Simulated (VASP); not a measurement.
# Cu2O (Cuprite) under strain, part 2 of 4

Aim: follow the gap and pressure of Cu2O (Cuprite) through compression, expansion and shear. All runs use PBEsol. Left out of this account: 1 further run (fields: a reference on another mesh). The start is a cell from a database of measured crystal structures.

VASP 6.6.1; PBEsol; plane waves and PAW (Cu, O).

So far, least gap on mesh and path (eV): step 2 (bands, cell as listed) 0.490.

### Step 3. Bands, volume times 1.04

The cell is expanded evenly, with fractional positions held.

File INCAR:

```
SYSTEM = Cu2O
PREC = Accurate
ENCUT = 520
EDIFF = 1E-06
NELM = 100
ISMEAR = -1
SIGMA = 0.05
LREAL = .FALSE.
ALGO = Normal
GGA = PS
NBANDS = 44
LASPH = .TRUE.
LORBIT = 11
LWAVE = .FALSE.
LCHARG = .FALSE.
KPAR = 4
```

File POSCAR:

```
Cu2O
1.0
    4.3246709152      0.0000000000      0.0000000000
    0.0000000000      4.3246709152      0.0000000000
    0.0000000000      0.0000000000      4.3246709152
Cu O
4 2
Direct
    0.2500000000      0.2500000000      0.2500000000
    0.2500000000      0.7500000000      0.7500000000
    0.7500000000      0.7500000000      0.2500000000
    0.7500000000      0.2500000000      0.7500000000
    0.0000000000      0.0000000000      0.0000000000
    0.5000000000      0.5000000000      0.5000000000
```

File KPOINTS:

```
Automatic mesh
0
Gamma
6 6 6
0 0 0
```

File KPOINTS_OPT:

```
Line mode
16
Line-mode
Reciprocal
  0.00000000   0.00000000   0.00000000 GAMMA
  0.00000000   0.50000000   0.00000000 X

  0.00000000   0.50000000   0.00000000 X
  0.50000000   0.50000000   0.00000000 M

  0.50000000   0.50000000   0.00000000 M
  0.00000000   0.00000000   0.00000000 GAMMA

  0.00000000   0.00000000   0.00000000 GAMMA
  0.50000000   0.50000000   0.50000000 R

  0.50000000   0.50000000   0.50000000 R
  0.00000000   0.50000000   0.00000000 X

  0.50000000   0.50000000   0.00000000 M
  0.50000000   0.50000000   0.50000000 R
```

The projector-augmented-wave data sets are Cu and O (PBE family, release 64).

The run is started by

```
$ mpirun -np 4 vasp_std
```

Output:

```text
[banner, memory and clock lines left out]
running    4 mpi-ranks, on    1 nodes
 distrk:  each k-point on    1 cores,    4 groups
 distr:  one band on    1 cores,    1 groups

 POSCAR found type information on POSCAR CuO
 POSCAR found :  2 types and       6 ions
 [... a notice as in an earlier step ...]

 LDA part: xc-table for (Slater+PW92), standard interpolation
 POSCAR, INCAR and KPOINTS ok, starting setup
 FFT: planning ... GRIDC
 FFT: planning ... GRID_SOFT
 FFT: planning ... GRID
 WAVECAR not read
 entering main loop
       N       E                     dE             d eps       ncg     rms          rms(c)
DAV:   1     0.547090433377E+03    0.54709E+03   -0.23755E+04  1772   0.197E+03
DAV:   2     0.613621736868E+02   -0.48573E+03   -0.44901E+03  1760   0.407E+02
DAV:   3    -0.304780529216E+02   -0.91840E+02   -0.85322E+02  1876   0.187E+02
DAV:   4    -0.359352693565E+02   -0.54572E+01   -0.53759E+01  2420   0.550E+01
DAV:   5    -0.360117080190E+02   -0.76439E-01   -0.76389E-01  2296   0.680E+00    0.190E+01
DAV:   6    -0.340078049752E+02    0.20039E+01   -0.44100E+01  2272   0.121E+02    0.139E+01
DAV:   7    -0.298529897767E+02    0.41548E+01   -0.12898E+01  2376   0.802E+01    0.285E+00
DAV:   8    -0.298794483226E+02   -0.26459E-01   -0.10807E+00  2440   0.632E+00    0.148E+00
DAV:   9    -0.298537919025E+02    0.25656E-01   -0.61339E-02  2316   0.276E+00    0.584E-01
DAV:  10    -0.298485682334E+02    0.52237E-02   -0.21414E-02  2392   0.215E+00    0.185E-01
DAV:  11    -0.298483030200E+02    0.26521E-03   -0.20789E-03  2532   0.502E-01    0.687E-02
DAV:  12    -0.298482236365E+02    0.79384E-04   -0.28958E-04  2388   0.179E-01    0.180E-02
DAV:  13    -0.298482242186E+02   -0.58216E-06   -0.68644E-05  2452   0.106E-01    0.720E-03
DAV:  14    -0.298482237176E+02    0.50096E-06   -0.57809E-06  1912   0.352E-02
   1 F= -.29848224E+02 E0= -.29848096E+02  d E =-.255533E-03
 Start KPOINTS_OPT (optional k-point list driver)
k-point batch [1-20\96]
       N       E                     dE             ncg
DAV:   1     0.114331958691E+05   -0.32838E+04     1780
DAV:   2     0.206828617210E+04   -0.93649E+04     1760
DAV:   3     0.264827295411E+03   -0.18035E+04     1940
DAV:   4     0.147315371138E+03   -0.11751E+03     2380
DAV:   5     0.145820220655E+03   -0.14952E+01     2160
DAV:   6     0.145787813584E+03   -0.32407E-01     2316
DAV:   7     0.145786693475E+03   -0.11201E-02     2168
DAV:   8     0.145786637455E+03   -0.56020E-04     2048
DAV:   9     0.145786634601E+03   -0.28539E-05     1512
DAV:  10     0.145786634237E+03   -0.36471E-06     1188
[...]
k-point batch [81-96\96]
       N       E                     dE             ncg
DAV:   1     0.143835536785E+05   -0.21125E+05     1416
DAV:   2     0.682547604244E+04   -0.75581E+04     1408
DAV:   3     0.541227150956E+04   -0.14132E+04     1496
DAV:   4     0.533034578999E+04   -0.81926E+02     1844
DAV:   5     0.532920200426E+04   -0.11438E+01     1688
DAV:   6     0.532917486354E+04   -0.27141E-01     1732
DAV:   7     0.532917379658E+04   -0.10670E-02     1712
DAV:   8     0.532917374231E+04   -0.54271E-04     1580
DAV:   9     0.532917373936E+04   -0.29522E-05     1264
DAV:  10     0.532917373903E+04   -0.32789E-06      972
```

The job ended after 61 s (4 MPI ranks of Intel Xeon Platinum 8259CL at 2.50GHz (Skylake/Cascade Lake), shared host; peak memory 0.97 GiB; 3.5 min of CPU time).

From OUTCAR (step 3):

```text
  LATTYP: Found a simple cubic cell.
 ALAT       =     4.3246709152

 Found     20 irreducible k-points:

   ENCUT  =  520.0 eV  38.22 Ry    6.18 a.u.   8.04  8.04  8.04*2*pi/ulx,y,z

   NELECT =      56.0000    total number of electrons

 E-fermi :   4.3645

 k-point     1 :       0.0000    0.0000    0.0000
  band No.  band energies     occupation
    ...
     24       2.6484      2.00000
     25       2.6484      2.00000
     26       4.1111      1.98748
     27       4.1111      1.98748
     28       4.1111      1.98748
     29       4.5165      0.09128
     30       5.4450      0.00000
     31       5.4450      0.00000
     32      11.7446      0.00000
     33      11.7446      0.00000
    ...

 k-point     2 :       0.1667    0.0000    0.0000
  band No.  band energies     occupation
    ...
     24       2.6282      2.00000
     25       2.6282      2.00000
     26       3.3317      2.00000
     27       4.0469      1.99652
     28       4.0469      1.99652
     29       4.7567      0.00078
     30       5.8567      0.00000
     31       6.2622      0.00000
     32      11.3027      0.00000
     33      11.6229      0.00000
    ...

  Total       -3.6248081     -3.6248081     -3.6248081      0.0000000     -0.0000000     -0.0000000
  in kB      -71.8019772    -71.8019772    -71.8019772      0.0000000     -0.0000000     -0.0000000
  external PRESSURE =     -71.8019772 kB  Pullay stress =       0.0000000 kB

  energy-cutoff  :      520.00
  volume of cell :       80.88
      direct lattice vectors                 reciprocal lattice vectors
     4.324670915  0.000000000  0.000000000     0.231231467  0.000000000  0.000000000
     0.000000000  4.324670915  0.000000000     0.000000000  0.231231467  0.000000000
     0.000000000  0.000000000  4.324670915     0.000000000  0.000000000  0.231231467

 POSITION                                       TOTAL-FORCE (eV/Angst)
 -----------------------------------------------------------------------------------
      1.08117      1.08117      1.08117         0.000000      0.000000     -0.000000
      1.08117      3.24350      3.24350         0.000000      0.000000      0.000000
      3.24350      3.24350      1.08117         0.000000     -0.000000      0.000000
      3.24350      1.08117      3.24350        -0.000000     -0.000000     -0.000000
      0.00000      0.00000      0.00000        -0.000000      0.000000      0.000000
      2.16234      2.16234      2.16234        -0.000000      0.000000      0.000000
 -----------------------------------------------------------------------------------
    total drift:                               -0.000000      0.000000      0.000000

  FREE ENERGIE OF THE ION-ELECTRON SYSTEM (eV)
  ---------------------------------------------------
  free  energy   TOTEN  =       -29.8482237176 eV

  energy  without entropy=      -29.8479681845  energy(sigma->0) =      -29.84809595

 total charge
# of ion       s       p       d       tot
------------------------------------------
    1        0.411   0.302   9.218   9.932
    2        0.411   0.302   9.218   9.932
    3        0.411   0.302   9.218   9.932
    4        0.411   0.302   9.218   9.932
    5        1.538   3.439   0.000   4.977
    6        1.538   3.439   0.000   4.977
--------------------------------------------------
tot          4.722   8.088  36.872  49.681

[... 5 parts as in an earlier step ...]

[... 6 further parts left out ...]
```

This step gave:

```
free energy (TOTEN)               : -29.85 eV
energy at zero smearing           : -29.85 eV
Fermi energy                      : 4.364 eV
pressure                          : -7.180 GPa
least gap on mesh and path        : 0.4051 eV
least direct gap on mesh and path : 0.4054 eV
```

The electronic bands at the labelled points (eV, zero at the valence-band top; v1 is the highest filled band, c1 the lowest empty one):

| point | v4 | v3 | v2 | v1 | c1 | c2 | c3 | c4 |
| --- | --- | --- | --- | --- | --- | --- | --- | --- |
| Γ | -1.46 | 0.00 | 0.00 | 0.00 | 0.41 | 1.33 | 1.33 | 7.63 |
| X | -1.11 | -1.11 | -0.37 | -0.37 | 2.13 | 2.13 | 4.20 | 4.20 |
| M | -1.13 | -1.13 | -0.62 | -0.62 | 1.84 | 1.84 | 3.74 | 3.74 |
| Γ | -1.46 | 0.00 | 0.00 | 0.00 | 0.41 | 1.33 | 1.33 | 7.63 |
| R | -0.97 | -0.53 | -0.53 | -0.53 | 2.47 | 2.47 | 2.47 | 4.71 |
| X | -1.11 | -1.11 | -0.37 | -0.37 | 2.13 | 2.13 | 4.20 | 4.20 |
| jump to M | -1.13 | -1.13 | -0.62 | -0.62 | 1.84 | 1.84 | 3.74 | 3.74 |
| R | -0.97 | -0.53 | -0.53 | -0.53 | 2.47 | 2.47 | 2.47 | 4.71 |

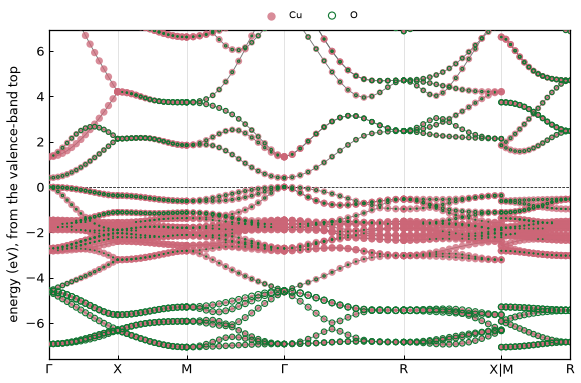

Electronic bands along the path; dots are coloured as in the legend, and their area grows with the weight.

The gap is 0.41 eV, direct at Γ. That is -0.08 eV from the cell as listed. The pressure is -7.18 GPa.

### Step 4. Bands, volume times 1.08

The cell is expanded evenly, with fractional positions held.

INCAR is that of step 3.

Changes to POSCAR since step 3:

```diff
@@ -2,5 +2,5 @@
 1.0
-    4.3246709152      0.0000000000      0.0000000000
-    0.0000000000      4.3246709152      0.0000000000
-    0.0000000000      0.0000000000      4.3246709152
+    4.3794193970      0.0000000000      0.0000000000
+    0.0000000000      4.3794193970      0.0000000000
+    0.0000000000      0.0000000000      4.3794193970
 Cu O
```

KPOINTS is that of step 3.

KPOINTS_OPT is that of step 3.

The run is started by

```
$ mpirun -np 4 vasp_std
```

Output:

```text
[... set-up lines as in an earlier step ...]
 entering main loop
       N       E                     dE             d eps       ncg     rms          rms(c)
DAV:   1     0.546998198678E+03    0.54700E+03   -0.23367E+04  1768   0.194E+03
DAV:   2     0.631164548933E+02   -0.48388E+03   -0.44699E+03  1760   0.401E+02
DAV:   3    -0.296741117881E+02   -0.92791E+02   -0.85943E+02  1904   0.185E+02
DAV:   4    -0.356761426218E+02   -0.60020E+01   -0.59043E+01  2480   0.566E+01
DAV:   5    -0.357545829873E+02   -0.78440E-01   -0.78395E-01  2284   0.680E+00    0.188E+01
DAV:   6    -0.339514700070E+02    0.18031E+01   -0.44352E+01  2256   0.119E+02    0.141E+01
DAV:   7    -0.296765586667E+02    0.42749E+01   -0.12946E+01  2368   0.808E+01    0.289E+00
DAV:   8    -0.297089080191E+02   -0.32349E-01   -0.11985E+00  2424   0.663E+00    0.144E+00
DAV:   9    -0.296844118772E+02    0.24496E-01   -0.69107E-02  2348   0.290E+00    0.623E-01
DAV:  10    -0.296784901256E+02    0.59218E-02   -0.23962E-02  2404   0.227E+00    0.197E-01
DAV:  11    -0.296782025845E+02    0.28754E-03   -0.23212E-03  2560   0.511E-01    0.719E-02
DAV:  12    -0.296781157017E+02    0.86883E-04   -0.30870E-04  2448   0.185E-01    0.208E-02
DAV:  13    -0.296781154718E+02    0.22994E-06   -0.83869E-05  2456   0.119E-01    0.798E-03
DAV:  14    -0.296781148213E+02    0.65045E-06   -0.64141E-06  1948   0.369E-02
   1 F= -.29678115E+02 E0= -.29677876E+02  d E =-.477139E-03
 Start KPOINTS_OPT (optional k-point list driver)
k-point batch [1-20\96]
       N       E                     dE             ncg
DAV:   1     0.110883621270E+05   -0.32352E+04     1768
DAV:   2     0.177772960790E+04   -0.93106E+04     1760
DAV:   3    -0.752774399624E+01   -0.17853E+04     1940
DAV:   4    -0.125639626010E+03   -0.11811E+03     2312
DAV:   5    -0.127496526541E+03   -0.18569E+01     2192
DAV:   6    -0.127539789998E+03   -0.43263E-01     2236
DAV:   7    -0.127541546911E+03   -0.17569E-02     2272
DAV:   8    -0.127541627379E+03   -0.80468E-04     2032
DAV:   9    -0.127541631290E+03   -0.39113E-05     1612
DAV:  10    -0.127541631702E+03   -0.41194E-06     1244
[...]
k-point batch [81-96\96]
       N       E                     dE             ncg
DAV:   1     0.139432035145E+05   -0.21294E+05     1412
DAV:   2     0.646036500174E+04   -0.74828E+04     1416
DAV:   3     0.508163469069E+04   -0.13787E+04     1524
DAV:   4     0.499857097176E+04   -0.83064E+02     1844
DAV:   5     0.499740669760E+04   -0.11643E+01     1712
DAV:   6     0.499737888063E+04   -0.27817E-01     1684
DAV:   7     0.499737768201E+04   -0.11986E-02     1696
DAV:   8     0.499737761842E+04   -0.63592E-04     1612
DAV:   9     0.499737761497E+04   -0.34521E-05     1264
DAV:  10     0.499737761459E+04   -0.37664E-06      932
```

Elapsed: 78 s, on 4 MPI ranks; peak memory 1.1 GiB; 4.6 min of CPU time.

From OUTCAR (step 4):

```text
  LATTYP: Found a simple cubic cell.
 ALAT       =     4.3794193970

 Found     20 irreducible k-points:

   dimension x,y,z NGX =    36 NGY =   36 NGZ =   36
   dimension x,y,z NGXF=    72 NGYF=   72 NGZF=   72

   ENCUT  =  520.0 eV  38.22 Ry    6.18 a.u.   8.14  8.14  8.14*2*pi/ulx,y,z

   NELECT =      56.0000    total number of electrons

 E-fermi :   3.9348

 k-point     1 :       0.0000    0.0000    0.0000
  band No.  band energies     occupation
    ...
     24       2.3341      2.00000
     25       2.3341      2.00000
     26       3.7161      1.97509
     27       3.7161      1.97509
     28       3.7161      1.97509
     29       4.0465      0.19353
     30       5.1701      0.00000
     31       5.1701      0.00000
     32      11.1255      0.00000
     33      11.1255      0.00000
    ...

 k-point     2 :       0.1667    0.0000    0.0000
  band No.  band energies     occupation
    ...
     24       2.3155      2.00000
     25       2.3155      2.00000
     26       3.0063      2.00000
     27       3.6556      1.99251
     28       3.6556      1.99251
     29       4.2845      0.00183
     30       5.5608      0.00000
     31       5.9013      0.00000
     32      10.7161      0.00000
     33      11.0113      0.00000
    ...

  Total       -5.4468702     -5.4468702     -5.4468702      0.0000000      0.0000000      0.0000000
  in kB     -103.8981938   -103.8981938   -103.8981938      0.0000000      0.0000000      0.0000000
  external PRESSURE =    -103.8981938 kB  Pullay stress =       0.0000000 kB

  energy-cutoff  :      520.00
  volume of cell :       83.99
      direct lattice vectors                 reciprocal lattice vectors
     4.379419397  0.000000000  0.000000000     0.228340771  0.000000000  0.000000000
     0.000000000  4.379419397  0.000000000     0.000000000  0.228340771  0.000000000
     0.000000000  0.000000000  4.379419397     0.000000000  0.000000000  0.228340771

 POSITION                                       TOTAL-FORCE (eV/Angst)
 -----------------------------------------------------------------------------------
      1.09485      1.09485      1.09485        -0.000000      0.000000     -0.000000
      1.09485      3.28456      3.28456         0.000000     -0.000000      0.000000
      3.28456      3.28456      1.09485         0.000000     -0.000000     -0.000000
      3.28456      1.09485      3.28456         0.000000     -0.000000     -0.000000
      0.00000      0.00000      0.00000         0.000000      0.000000      0.000000
      2.18971      2.18971      2.18971        -0.000000      0.000000      0.000000
 -----------------------------------------------------------------------------------
    total drift:                                0.000000      0.000000      0.000000

  FREE ENERGIE OF THE ION-ELECTRON SYSTEM (eV)
  ---------------------------------------------------
  free  energy   TOTEN  =       -29.6781148213 eV

  energy  without entropy=      -29.6776376826  energy(sigma->0) =      -29.67787625

 total charge
# of ion       s       p       d       tot
------------------------------------------
    1        0.399   0.280   9.216   9.895
    2        0.399   0.280   9.216   9.895
    3        0.399   0.280   9.216   9.895
    4        0.399   0.280   9.216   9.895
    5        1.538   3.418   0.000   4.956
    6        1.538   3.418   0.000   4.956
--------------------------------------------------
tot          4.670   7.957  36.865  49.492

[... 4 parts as in an earlier step ...]

[... 6 further parts left out ...]
```

This step gave:

```
free energy (TOTEN)               : -29.68 eV
energy at zero smearing           : -29.68 eV
Fermi energy                      : 3.935 eV
pressure                          : -10.39 GPa
least gap on mesh and path        : 0.3301 eV
least direct gap on mesh and path : 0.3304 eV
```

Electronic bands along the path, in eV, zero at the valence-band top; v1 is the highest filled band, c1 the lowest empty one:

| point | v4 | v3 | v2 | v1 | c1 | c2 | c3 | c4 |
| --- | --- | --- | --- | --- | --- | --- | --- | --- |
| Γ | -1.38 | 0.00 | 0.00 | 0.00 | 0.33 | 1.45 | 1.45 | 7.41 |
| X | -1.05 | -1.05 | -0.35 | -0.35 | 2.05 | 2.05 | 4.22 | 4.22 |
| M | -1.06 | -1.06 | -0.58 | -0.58 | 1.82 | 1.82 | 3.67 | 3.67 |
| Γ | -1.38 | 0.00 | 0.00 | 0.00 | 0.33 | 1.45 | 1.45 | 7.41 |
| R | -0.94 | -0.50 | -0.50 | -0.50 | 2.52 | 2.52 | 2.52 | 4.58 |
| X | -1.05 | -1.05 | -0.35 | -0.35 | 2.05 | 2.05 | 4.22 | 4.22 |
| jump to M | -1.06 | -1.06 | -0.58 | -0.58 | 1.82 | 1.82 | 3.67 | 3.67 |
| R | -0.94 | -0.50 | -0.50 | -0.50 | 2.52 | 2.52 | 2.52 | 4.58 |

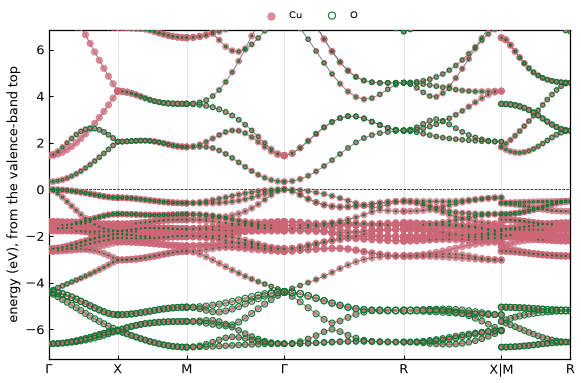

Electronic bands along the path; dots are coloured as in the legend, and their area grows with the weight.

The gap is 0.33 eV, direct at Γ. That is -0.16 eV from the cell as listed. The pressure is -10.39 GPa.

[end of part 2 of 4]

[Lines on the potential files, build, host, timing and source positions are cut from VASP's logs without a mark.]

[Logs are printed without paths, hosts, clocks, repeated set-up lines and the standing remarks that a program may print on its own settings, such as how far it seeks lower states.]

[Hosts, paths, dates, database ids (printed as entryN), source tags and the programs' standing remarks are cut or masked in the printed files.]

[A measured line is paired with the nearest computed mode of its activity, which favours agreement.]

[In band tables of VASP the shares of atoms and orbitals are scaled to a sum of 1 inside the atoms' spheres.]
